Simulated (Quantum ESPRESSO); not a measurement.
# The Ti K edge of Ti₂C: what the core hole does

Ti₂C (space group R3̄m, No. 166), a = 3.081 Å and c = 14.441 Å. The nearest neighbours of the Ti atom in question are three C at 2.11 Å. The Ti K edge was computed with LDA in Quantum ESPRESSO's XSpectra, from dipole transitions into the empty bands. The lines are broadened by a Lorentzian of 0.47 eV half width that widens to 1.75 eV at 25 eV.

Both curves are for the same site and scaled to the same mean over the first 20 eV, so a change of the whole doesn't show. Each counts energy from its own Fermi level.

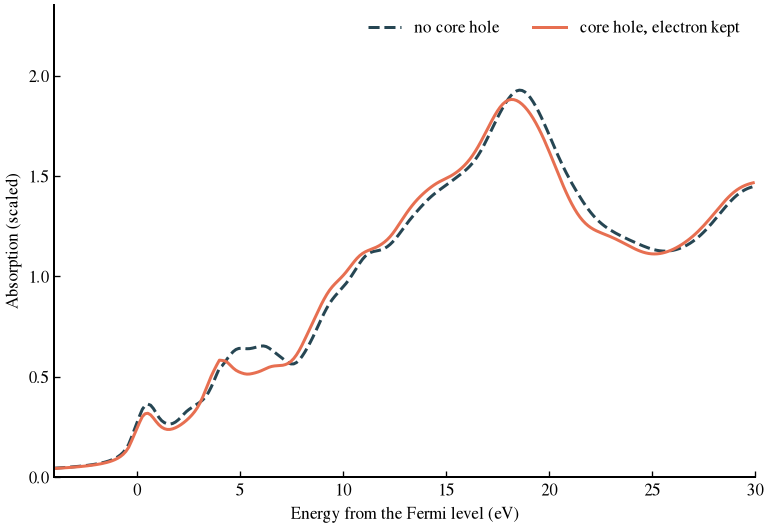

Point by point the curves differ by up to 7 % of the greatest height. In a metal the hole can pull levels below the Fermi level, where they fill and no longer absorb. A strong maximum moves from 18.6 to 18.2 eV. Quadrupole transitions into the 3d states, which add to the pre-edge, are left out. The holes repeat every 6.0 Å, close enough that they may still act on each other. The run says nothing on whether this crystal structure is the stable one.

Wall times of the underlying runs (LDA, Ti2C, cutoff 40 Ry), all on 4 MPI ranks of Arm Neoverse V1, shared host:

| program | run | atoms | k-mesh | core hole | wall time |
| --- | --- | --- | --- | --- | --- |
| Quantum ESPRESSO's pw.x | SCF | 3 | 10×10×10 | – | 20 s |
| Quantum ESPRESSO's xspectra.x | absorption spectrum | 3 | 9×9×9 | – | 2.1 min |
| Quantum ESPRESSO's pw.x | SCF | 12 | 5×5×5 | XCH | 52 s |
| Quantum ESPRESSO's xspectra.x | absorption spectrum | 12 | 5×5×5 | XCH | 2.6 min |

Each time is that of one step. Some steps read the files of earlier runs, which need not all be listed here.

[This study's Quantum ESPRESSO runs used version 7.5.]
